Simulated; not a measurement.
# Ti₂Ga in the zone of its parent lattice

Ti₂Ga (space group P6₃/mmc, No. 194), with a = 4.510 Å and c = 5.500 Å. The primitive cell is twice as large as that of a simpler lattice with three atoms a cell, if the elements that take turns on its sites are counted as one. Left: every level that holds over 1.5 % of a small-cell state at that k, drawn alike. Right: the same levels with an area in proportion to that share. Calculated with the LDA functional (a plane-wave cutoff of 420 eV and 12 × 12 × 6 k-points). Zero is the Fermi level. Labels are those of the small cell's zone, taken as ideal.

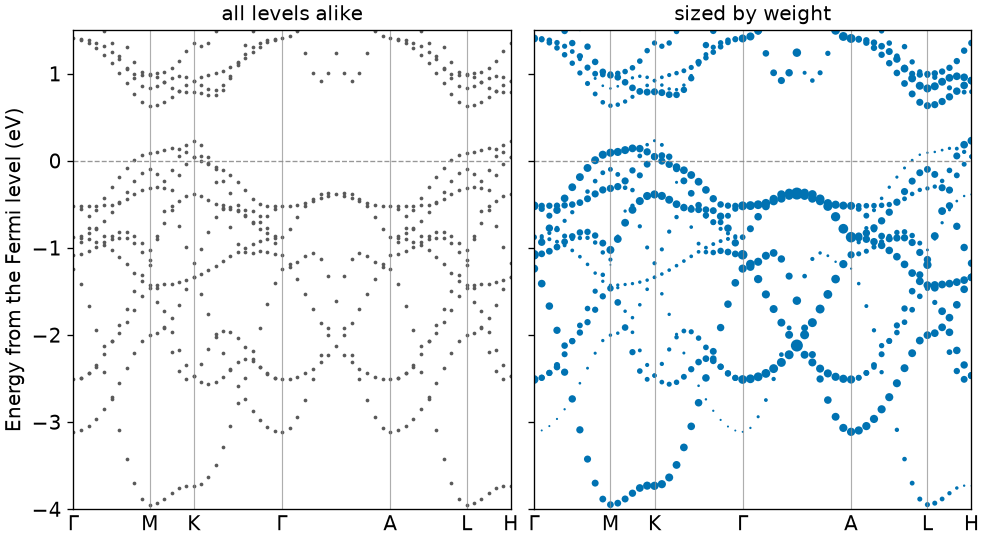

Between −4.0 eV and the Fermi level, 44 % of the weight lies in levels that hold at least 0.8 of a state (levels at one energy counted together), and 20 % in levels under half. Parts of the simple lattice's bands survive, others are split by the order. Deeper bands aren't counted, and may be mixed less or more.

## Read from the plot

1. Why are some of the bands faint?

## Answers

1. The true cell is two times as large, so two wave vectors of the small cell fold onto one, and the order mixes their states. A state's shares over them add up to one. A state that is faint here has its weight at the others. Shares near one half mark states that the order mixes from the two.

At this cell the functional itself gives a pressure of −8 GPa. Spin–orbit coupling is left out.

Measured cost: 9.4 s on 4 threads of Intel Xeon Platinum 8488C (Sapphire Rapids), shared host (SCF, states at listed k-points, bands and DOS, LDA, Ti2Ga, 6 atoms, k-mesh 12×12×6, cutoff 420 eV, dense mesh 12×12×10).
